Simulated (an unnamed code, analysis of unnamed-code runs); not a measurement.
# Charge state 0 of P_B in BP (F-43m), part 2 of 2

How does the lattice of BP (F-43m) respond to P_B at charge 0, and which states lie at the filling edge? The model is a cell of 64 host atoms with 1 B taken out and 1 P put in.

unnamed code; plane-wave PAW DFT, LDA; relaxation and single points of a defect supercell.

So far: Starting point; Relaxing the atoms, LDA.

### 3. Single point

Level of this step: plane-wave PAW DFT, LDA; single point of a neutral defect supercell on the structure relaxed with LDA (unnamed code).

Defect states can disperse in a cell of this size, so the energy is taken again at a 2×2×2 shifted mesh, on the relaxed structure. This run also reports how far each state near the gap is spread, and the spin density at the nuclei.

The sampling is now a 2×2×2 shifted mesh.

The input, q0_M2.point/input.yaml:

```yaml
crystal:
  checkpoint: "../q0_M2.relax_smeared.run"
  host: checkpoint
basis:
  ecutwfc: 420
  xc_grid: 2
hamiltonian:
  xc: lda
kpoints:
  mp_grid: { grid: [2, 2, 2], shift: [0.5, 0.5, 0.5] }
magnetization:
  spin_polarized: true
  initial_magnetization: 2
  spin_locking: { lock_magnetization: hard }
scf:
  occupations: { method: fermi_dirac, width: 0.01 }
  max_iter: 80
output:
  forces: true
  eigenvalues: true
  charged_corrections:
    epsilon: 9.3
    static_epsilon: 9.45
    defect_position: [0.5, 0.5, 0.5]
  eigenstates: { localisation: true }
  populations: true
  efg: {}
  band_densities: [{ bands: [v1, v1] }, { bands: [c1, c1] }]
  write_density: true
  write_potential: true
  volumetric_format: npy
checkpoint:
  write: "../q0_M2.point.run"
  compress: false
  write_wavefunctions: false
  write_every: 100000
```

On the command line:

```bash
$ dft run input.yaml --threads 4 --pin off --max-ram 7536MiB --backend cpu --events-out ev --progress --plain --runs-dir out
```

Numbers of over 12 decimals in the logs are rounded to 6 here.

Log:

```text
[...]
Warning: the atoms were moved onto the symmetric positions of the space group found under crystal.symmetry.tolerance 1.0e-5 (fractional; [...]
crystal.checkpoint: the structure is that of <dir>, a `relax` run, at its step 8: its result, under lda at a charge of 0 e; 64 atoms read, 0 with a starting moment; no density is read with it (checkpoint.read); crystal.structure_sha256 for this input is
[...]
Crystal: 64 atoms, lattice volume = 724.303 Å³
Basis set: ecut = 420 eV, 14147 PW (Γ), exchange–correlation on 128×128×128 points (8 copies of the dense FFT grid, shifted against one another)
Bands: 194, of which v1, the nominal top of the filled ones, is band 129 counted from 1 (128 counted from 0)
Symmetry: 2 space group operations
[...]
k-points: 3 of 8 (time reversal used)
[...]
Starting moments: Σ|m| = 2 μB on 64 of 64 sites
[...]
SCF iter   1: F=—  HF=-28651.812512 eV  |F-HF|=—  |Δ(HF+E_count)|=         —  Δρ=4.83e-2 (↑4.72e-2 ↓4.83e-2)  dr2=7.57e1  dr2_m=6.16e-3  M=2.000 μB ∫|m|=2.000 μB  β_m=0.30  ethr=3.10e-3  ⟨swp⟩=7.2  Hψ=5580  notcnv=0  defer=223
[...]
SCF iter   9: F=-28624.781781 eV  HF=-28624.781781 eV  |F-HF|=5.71e-9  |Δ(HF+E_count)|=   6.02e-9  Δρ=5.38e-7 (↑5.38e-7 ↓5.00e-7)  dr2=1.23e-8  dr2_m=2.00e-10  M=2.000 μB ∫|m|=2.001 μB  ethr=3.88e-11  ⟨swp⟩=22.3  Hψ=11107  notcnv=0
SCF 1 converged in 9 iterations: F = -28624.781781 eV  dr2 = 1.23e-8
[...]
SCF converged after 9 iterations
Stability checked in part: among states of this total moment the steps that led to this state did not find it unstable. No probe was made; neither looks for a lower state of another moment (fixed_total_moment; see scf.lower_state_search)
Magnetization: 2.0000 μB (130.0000 up, 128.0000 down)
Absolute magnetization: 2.0009 μB (∫|ρ↑−ρ↓|, with the PAW one-centre terms)
[...]
Per-site moments (μB) at R_I (Å): [(0.00461849, 0.803905), (0.00602268, 0.801601), (0.00543377, 0.800429), [... 61 left out ...]
Free energy (F): -28624.781781 eV
[...]
Internal energy: -28624.778164 eV  (E = F + TS)
E sigma→0 (E₀):  -28624.779972 eV
Entropy (-TS):   -0.003616 eV (-0.057 meV/atom)
Fermi energy:    10.914119 (↑ 11.077319, ↓ 9.964901) eV
[...]
--- Forces (eV/Å), atoms counted from 1 ---
  atom   1  B     -0.00743091     0.00718439    -0.00718439
  atom   2  B     -0.05686268    -0.04187995     0.04187995
  [... 5 atoms left out ...]
  atom   8  P      0.07211596     0.05245482    -0.05245482
  [... 19 atoms left out ...]
  atom  28  B      0.07163855    -0.07244775     0.07214063
  [... 2 atoms left out ...]
  atom  31  P      0.28747520    -0.29044767     0.29044767
  [... 2 atoms left out ...]
  atom  34  B     -0.00903505    -0.14208313     0.14208313
  [... 9 atoms left out ...]
  atom  44  B      0.14068684     0.00965295     0.14194319
  [... 1 atom left out ...]
  atom  46  P     -0.05084928    -0.07726010    -0.05422108
  [... 3 atoms left out ...]
  atom  50  B     -0.09792418    -0.11045600     0.09334320
  atom  51  B      0.14068684    -0.14194319    -0.00965295
  [... 1 atom left out ...]
  atom  53  P     -0.05084928     0.05422108     0.07726010
  [... 3 atoms left out ...]
  atom  57  P     -0.41332221     0.41644158    -0.41644158
  [... 7 atoms left out ...]
  max |Σ_I F_I| component: 1.20e-5 eV/Å
--- PAW observables at the nuclei: V_zz in 10²¹ V/m², potentials from the cell's mean, atoms counted from 1 ---
  [... 14 lines on atoms farther from the defect left out ...]
  atom   8  P  V_zz =    +7.879485   η = 0.0097   by run symmetry: allowed
            electrostatic potential = -1496.014107 V   contact ρ = 15877.141359 e/Å³   contact ρ_s (e/Å³): all electrons +0.569202, valence +0.556602
  [... 38 lines on atoms farther from the defect left out ...]
  atom  28  B  V_zz =    +0.211235   η = 0.1779   by run symmetry: allowed
[...]
atom  31  P  V_zz =    +7.608129   η = 0.0003   by run symmetry: allowed
[...]
atom  34  B  V_zz =    +0.204534   η = 0.0455   by run symmetry: allowed
[...]
atom  44  B  V_zz =    +0.204593   η = 0.0445   by run symmetry: allowed
[...]
atom  46  P  V_zz =    +7.880736   η = 0.0103   by run symmetry: allowed
[...]
atom  50  B  V_zz =    +0.245098   η = 0.1758   by run symmetry: allowed
[...]
atom  51  B  V_zz =    +0.204593   η = 0.0445   by run symmetry: allowed
[...]
atom  53  P  V_zz =    +7.880736   η = 0.0103   by run symmetry: allowed
[...]
atom  57  P  V_zz =    -0.176483   η = 0.0027   by run symmetry: allowed
[...]
--- Band table (eV; the first three rows and the last of 6) ---
[...]
[... further k-points left out ...]
--- Löwdin populations: 64 sites ---
  site symbol       q [e]    m [muB]
     0      B      3.7078     0.0132
     1      B      3.7129     0.0185
  [... 5 atoms left out ...]
     7      P      4.2744     0.0779
  [... 19 atoms left out ...]
    27      B      3.7299     0.0168
  [... 2 atoms left out ...]
    30      P      4.3218     0.1155
  [... 2 atoms left out ...]
    33      B      3.7314     0.0221
  [... 9 atoms left out ...]
    43      B      3.7314     0.0221
  [... 1 atom left out ...]
    45      P      4.2745     0.0782
  [... 3 atoms left out ...]
    49      B      3.7314     0.0215
    50      B      3.7314     0.0221
  [... 1 atom left out ...]
    52      P      4.2745     0.0782
  [... 3 atoms left out ...]
    56      P      4.7541     0.2037
  [... 7 atoms left out ...]
  spilling = 0.009400 (of n_electrons = 258.000000)
--- Band densities, each state counted as filled ---
  window                                       electrons  max residual (eV)  cut levels
  bands: [v1, v1]                    1.000000 + 1.000000             1.3e-4           0
  bands: [c1, c1]                    1.000000 + 1.000000             1.5e-4           2
```

It took 76 s on 4 threads of Arm Neoverse V1, shared host; peak memory 2.9 GiB.

The column dr2 measures how far the density is from self-consistency, as an energy; F and HF (Harris–Foulkes) agree once it is small.

Under LDA at a 2×2×2 shifted mesh the largest force component on this structure is 0.42 eV/Å, so it isn't at rest in these settings.

From eigenstates.tsv, first k-point; energies on the run's zero. The participation number counts the atoms that a state is spread over, of 64; bands count from 0.

```csv
spin,band,energy (eV),occupation,participation,largest share on,share
down,122,8.099,1.00,49.4,B33,0.04
down,123,8.441,1.00,53.6,B1,0.04
down,124,8.449,1.00,55.0,B1,0.03
down,125,8.469,1.00,54.2,B33,0.03
down,126,9.158,1.00,63.0,B1,0.02
down,127,9.159,1.00,62.7,B9,0.02
down,128,10.800,0.00,37.6,P57,0.07
down,129,11.082,0.00,43.8,P57,0.08
down,130,11.181,0.00,58.1,P57,0.04
down,131,11.533,0.00,48.7,P57,0.06
down,132,11.569,0.00,52.1,P57,0.05
up,124,8.422,1.00,54.6,B1,0.04
up,125,8.446,1.00,54.2,B33,0.03
up,126,9.132,1.00,62.9,B1,0.02
up,127,9.133,1.00,62.7,B41,0.02
up,128,10.710,1.00,35.7,P57,0.08
up,129,11.002,1.00,38.4,P57,0.10
up,130,11.138,0.00,56.8,P57,0.05
up,131,11.464,0.00,45.3,P57,0.07
up,132,11.507,0.00,51.5,P57,0.05
up,133,11.550,0.00,49.0,P57,0.07
up,134,12.102,0.00,33.7,P57,0.10
```

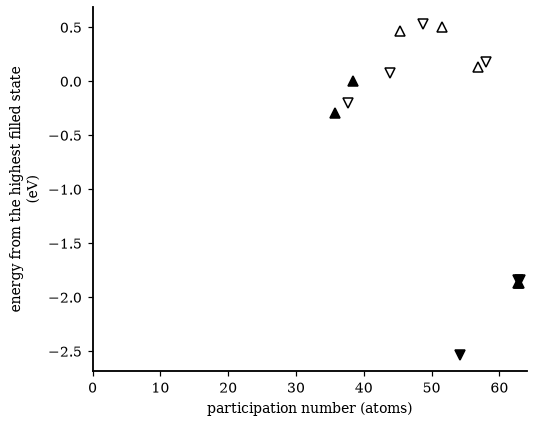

States next to the filling edge at the first k-point: energy against spread. Filled marks are occupied, open marks empty; triangles up and down are the spins.

Löwdin populations of the atoms near the centre, and their excess over far atoms of the same element, which can also hold differences between inequivalent host sites (the log counts sites from 0):

```csv
atom,distance from the centre (Å),electrons,excess
P57,0.09,4.754,0.532
P31,2.15,4.322,0.099
P53,2.17,4.275,0.052
P8,2.17,4.274,0.052
P46,2.18,4.275,0.052
B51,3.20,3.731,0.015
B34,3.20,3.731,0.016
B44,3.20,3.731,0.015
```

The largest moments in the atoms' spheres: P57 0.09, P31 0.04, P46 0.03, P53 0.03, P8 0.03, B33 0.01 μB.

Isotropic hyperfine couplings from the contact spin densities (Fermi contact term with core polarisation, no dipolar part), the largest:

```csv
atom,isotope,distance from the centre (Å),contact spin density (e/Å³),A (MHz)
P57,31P,0.09,4.06,545.2
P31,31P,2.15,1.24,167.0
P46,31P,2.18,0.573,76.8
P53,31P,2.17,0.573,76.8
P8,31P,2.17,0.569,76.4
P15,31P,3.73,0.518,69.6
P23,31P,3.72,0.518,69.6
P63,31P,3.73,0.518,69.5
P7,31P,4.91,0.403,54.1
P47,31P,4.91,0.402,54.0
```

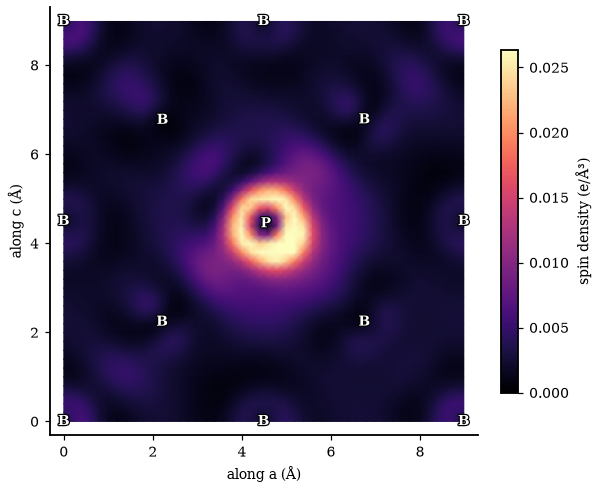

Spin density in the ac plane at fractional y = 0.500, through the centre, with atoms of B and P within 0.45 Å of it.

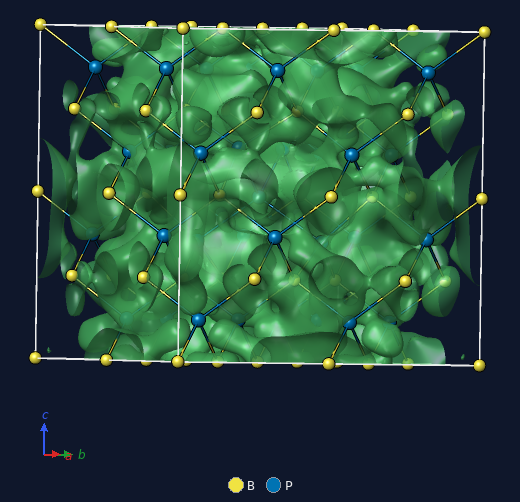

Surface of spin density = 0.0022 e/Å³, which holds about 70 % of the integral of its size. Bonds to atoms that aren't drawn are left out.

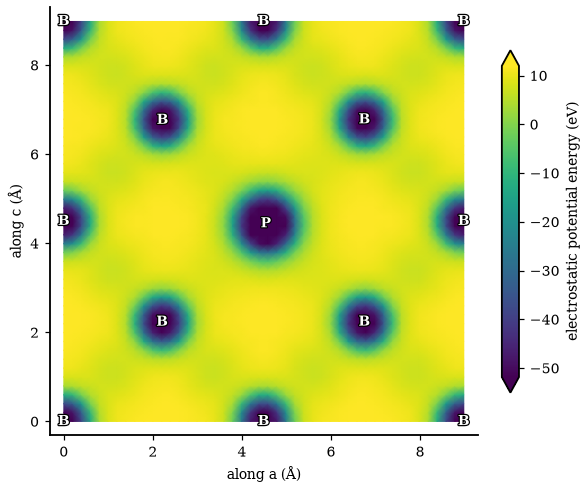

Electrostatic potential energy in the ac plane at fractional y = 0.500, through the centre, with atoms of B and P within 0.45 Å of it. With pseudopotentials it is smooth inside the atoms' cores, unlike the true potential.

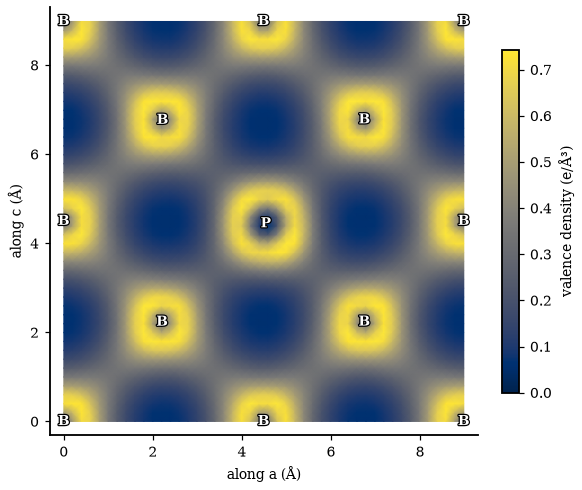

Valence density in the ac plane at fractional y = 0.500, through the centre, with atoms of B and P within 0.45 Å of it. It is the smooth field of the valence electrons, not physical close to the nuclei.

From the caveats of place-levels on the LDA run of this state at a 2×2×2 shifted mesh, each cut to its opening words:

- charge 0 (2 μB): its alignment with the host at atomic sites is doubtful: the mean over the far sites moves by -0.0667 eV from their farther parts to their nearer, more than [...]
- charge 0 (2 μB): its moments are held at its close (magnetization.spin_locking), by a field of 0.163 eV a Bohr magneton, and its energy and levels are of the state that this [...]

### 4. What came out

- charge: 0
- total moment: 2.00 μB, locked in the input
- energy over the lowest state of this charge, uncorrected: 0.33 eV
- energy gained in the first finished relaxation of this state as set up: 3.99 eV, from the randomly displaced start
- largest displacement from the ideal sites: 0.23 Å
- neighbours of P57: P 2.14, P 2.14, P 2.14, P 2.24, B 3.12, B 3.12, B 3.12 Å
- move of P57 off its site: 0.09 Å
- states at the filling edge: filled in part

In words: At charge 0 the cell relaxes by 3.99 eV from its start (a figure that depends in part on that start) in its first finished relaxation; after the last one (LDA) atoms stand up to 0.23 Å from the ideal sites. place-levels (LDA) holds charge 0 at 0 μB (lowest) and 2 μB (0.33 eV over the lowest), and puts (+1/0) at 0.88 eV above the valence top, with a gap of 1.14 eV. Another run of this charge, with another spin or start, lies 0.33 eV lower under LDA at a 2×2×2 shifted mesh, so this is not the ground state. The energy fell by 3.992 eV from the randomly displaced start; against the sites as typed, P53 ends farthest off, by 0.23 Å, once the mean shift is taken out. Under LDA at a 2×2×2 shifted mesh, some levels at the filling edge are filled in part, under a smearing of 0.01 eV. Under LDA the spin or a carrier reads as spread out; as far as it is, those hyperfine couplings shrink as the cell grows and aren't those of a centre alone. What this leaves open: the images are only 9.0 Å apart; LDA makes the gap too small and tends to spread out bound carriers; force components of up to 0.42 eV/Å remain in a run at the final settings.

[Logs are printed without paths, hosts, clocks, repeated set-up lines and the standing remarks that a program may print on its own settings, such as how far it seeks lower states.]

[Hosts, paths, dates, database ids (printed as entryN), source tags and the programs' standing remarks are cut or masked in the printed files.]

[A defect's name tells the site on which it was built; relaxed atoms can leave that site.]

[For some hosts the program warned that the k-mesh of the response run may be too coarse for force constants and the static dielectric constant; such warnings are not shown here.]
